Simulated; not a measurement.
System: SrAg₅, space group P6/mmm (No. 191).

The given structure:
```yaml
crystal:
  lattice:
    - [5.67826, 0.00000, 0.00000]
    - [-2.83913, 4.91752, 0.00000]
    - [0.00000, 0.00000, 4.64128]
  atoms:
    - { symbol: Sr, position: [0.00000, 0.00000, 0.00000] }
    - { symbol: Ag, position: [0.33333, 0.66667, 0.00000] }
    - { symbol: Ag, position: [0.66667, 0.33333, 0.00000] }
    - { symbol: Ag, position: [0.50000, 0.00000, 0.50000] }
    - { symbol: Ag, position: [0.50000, 0.50000, 0.50000] }
    - { symbol: Ag, position: [0.00000, 0.50000, 0.50000] }
```

One of the inputs:
```
crystal:
  lattice:
    - [5.6782644598, 0.0, 0.0]
    - [-2.8391322299, 4.9175212716, 0.0]
    - [0.0, 0.0, 4.6412833192]
  atoms:
    - { symbol: Sr, position: [0.0, 0.0, 0.0] }
    - { symbol: Ag, position: [0.3333333333, 0.6666666667, 0.0] }
    - { symbol: Ag, position: [0.6666666667, 0.3333333333, 0.0] }
    - { symbol: Ag, position: [0.5, 0.0, 0.5] }
    - { symbol: Ag, position: [0.5, 0.5, 0.5] }
    - { symbol: Ag, position: [0.0, 0.5, 0.5] }
basis:
  ecutwfc: 500
kpoints:
  mp_grid: { grid: [6, 6, 8] }
hamiltonian:
  xc: r2scan
scf:
  occupations: { method: gaussian, width: 0.1 }
output:
  forces: true
  stress: true
  eigenvalues: true
```

Run as:
```bash
dft run input.yaml --threads 1 --pin off --max-ram 2560MiB --backend cpu --events-out ev --progress --plain --runs-dir out
```

Method: energy, stress and cell of a relaxed crystal along a series of strains, atoms and what the cell freedom names relaxed within the symmetry; stress is positive in compression; plane waves with PAW datasets, Γ-centred k mesh; energies extrapolated to zero smearing. Level: r2SCAN, no spin polarisation.

| setting | value |
| --- | --- |
| wave cutoff | 500 eV |
| k mesh | 6×6×8 |
| occupations | Gaussian |
| smearing width | 0.1 eV |
| strain kind | isotropic |
| cell freedom | cell held, all vectors scaled |

Describe the result: the energy change and stress zz against strain. The strain takes the values −4.5, −3.0, −1.5, 0.0, 1.5, 3.0, 4.5 %.

The energy rises on both sides of the starting structure, which is therefore a minimum along this path. The energy change is 105 meV/atom at strain −4.5 % and 72 meV/atom at 4.5 %; the lowest computed point is at strain 0.0 % (0 meV/atom). The stress zz falls from 15.83 GPa at strain −4.5 % to −7.27 GPa at 4.5 %, and changes sign near 0.0 %. The solid is metallic at every point.

| strain (%) | energy change (meV/atom) | stress zz (GPa) |
| --- | --- | --- |
| −4.5 | 105 | 15.83 |
| −3.0 | 44 | 9.25 |
| −1.5 | 10 | 4.07 |
| 0.0 | 0 | 0.01 |
| 1.5 | 9 | −3.12 |
| 3.0 | 34 | −5.50 |
| 4.5 | 72 | −7.27 |

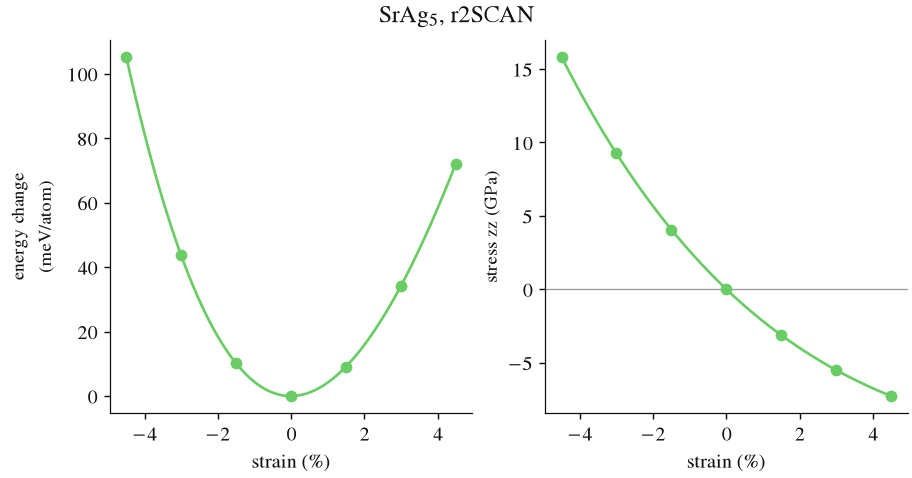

Cost: 7 timed runs behind this (r2SCAN single point; inputs of 6 atoms) took 13 to 23 s of wall time each (median 15 s), on one thread of virtual AMD Turin (Zen 5). The hosts were shared, and the program was a development build.
